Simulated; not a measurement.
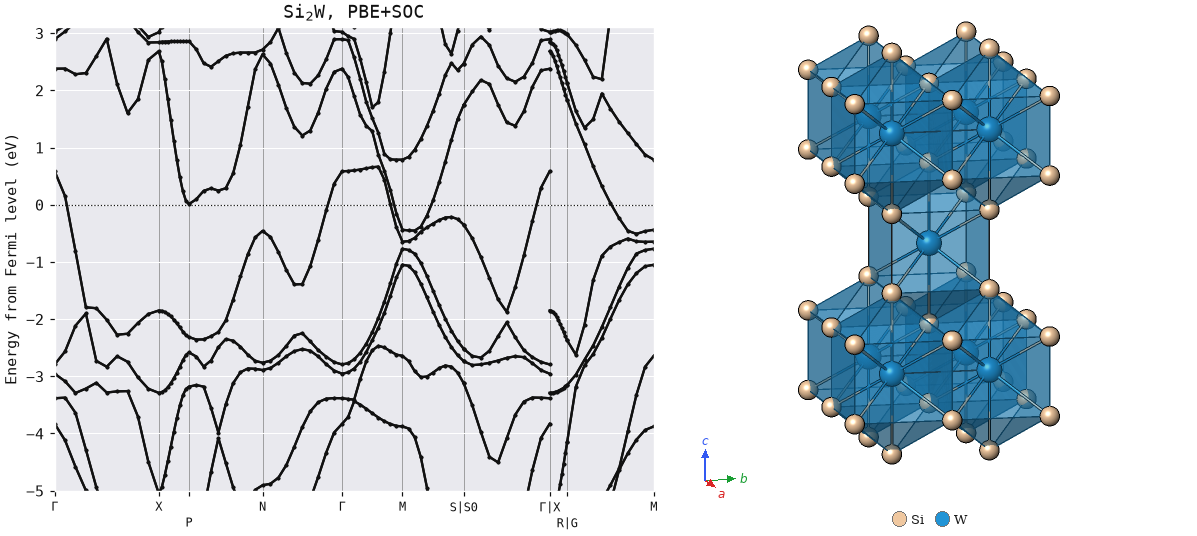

Band structure, beside the structure. Energies are counted from the Fermi level.

The material is Si₂W, space group I4/mmm, 3 atoms in the cell, Si2W type.

Level of theory: DFT PBE, spin-orbit coupling, plane waves, PAW, 12×12×12 k mesh, 420 eV cutoff.

Is there a gap at the Fermi level?

Answer. A metal: 4 spinor bands cross the Fermi level along this path (the two partners of a degenerate pair count as two).

By band count a gap could open at this filling. What closes it?

Answer. The last band that the electron count would fill rises to 0.67 eV above the Fermi level between Γ and M, leaving holes there, and the next band dips to 0.51 eV below it between G and M, holding electrons: an overlap of 1.18 eV.

Time and hardware: the PBE single point with spin-orbit coupling behind this (3 atoms in its input) needed 54 s of wall time on 4 threads of Arm Neoverse V1, with a peak memory of 0.93 GiB. The host was shared, and the program was a development build.
